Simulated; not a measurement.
# GeBSiH5: single-point calculation

System: GeBSiH5.
Method: RKS r2SCAN-D4/def2-TZVPP.

The geometry comes from this level: PBE0-D4/def2-TZVP.

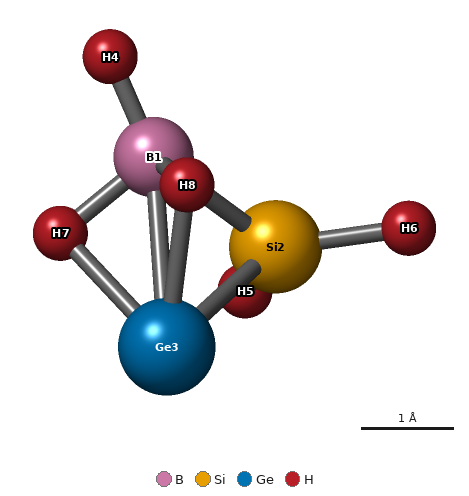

**Figure 1.** The structure as given in the input (ball-and-stick view, seen at a tilt; atoms are numbered from 1 in the order of the input). Sticks mark near contacts. Bond lengths as drawn: B–Ge 2.20 Å, B–H 1.19 to 1.32 Å, B–Si 1.98 Å, Ge–H 1.85 Å, Ge–Si 2.43 Å and H–Si 1.48 Å.

### Input
```yaml
crystal:
  periodic: [false, false, false]
  atoms:
    - {symbol: B, position_ang: [-0.748314, -0.338526, -0.566230]}
    - {symbol: Si, position_ang: [0.101019, 1.377188, -0.071467]}
    - {symbol: Ge, position_ang: [0.858686, -0.722614, 0.890558]}
    - {symbol: H, position_ang: [-1.625654, -0.732627, -1.275093]}
    - {symbol: H, position_ang: [1.057858, 2.041751, -0.986800]}
    - {symbol: H, position_ang: [-0.562362, 2.308350, 0.870810]}
    - {symbol: H, position_ang: [0.294135, -1.096387, -0.828656]}
    - {symbol: H, position_ang: [-0.959774, -0.890394, 0.608745]}
basis:
  gaussian: {orbitals: def2-TZVPP}
hamiltonian: {xc: r2scan, dispersion: d4}
```

Launch command:
```bash
dft run in.yaml --threads 2 --pin off --events-out ev --progress --plain --max-ram 4352MiB
```

### Log
```
Functional definition: r2SCAN
  name "r2SCAN"
  cite "Furness, Kaplan, Ning, Perdew & Sun, J. Phys. Chem. Lett. 11, 8208 (2020) doi:10.1021/acs.jpclett.0c02405"
  cite "Furness, Kaplan, Ning, Perdew & Sun, J. Phys. Chem. Lett. 11, 9248 (2020) doi:10.1021/acs.jpclett.0c03077"
  parent r2scan
  parameter k0 = 0.174
  parameter k1 = 0.065
  parameter a1 = 4.9479
  exchange = r2scan_x(k0 = k0, k1 = k1, a1 = a1)
  correlation = r2scan_c
1110 factors; their error is unknown
mean field evaluation 1: about -65144.5421 eV, gradient 4.7e1 eV
mean field evaluation 2: about -65103.1868 eV, gradient 1.0e2 eV
mean field evaluation 4: about -65150.6563 eV, gradient 1.1e1 eV
mean field evaluation 8: about -65151.0424 eV, gradient 2.1e-1 eV
mean field evaluation 16: about -65151.0113 eV, gradient 9.6e-5 eV
mean field -65151.01132332 eV, -2394.2555051904 hartree, gradient 3.0e-5 eV, S^2 0.000000; 0 other end points of the search recorded, 0 dependent functions left out
reference -65151.01133556 eV, -2394.2555056402 hartree; 28, 28 occupied and 163, 163 virtual orbitals, 1110 factors
Total energy: -65151.04890544 eV, -2394.2568863077 hartree
```

### Summary

```tsv
quantity	value
outcome	converged
total energy	−65151.0489 eV
mean-field energy	−65151.0113 eV
dispersion energy	−0.0376 eV
SCF solution under orbital rotations	stable
hardware	2 threads of Arm Neoverse V1, 23 GiB of memory available, shared host
wall time	6.5 s (CPU time 12 s)
peak memory	0.24 GiB
```
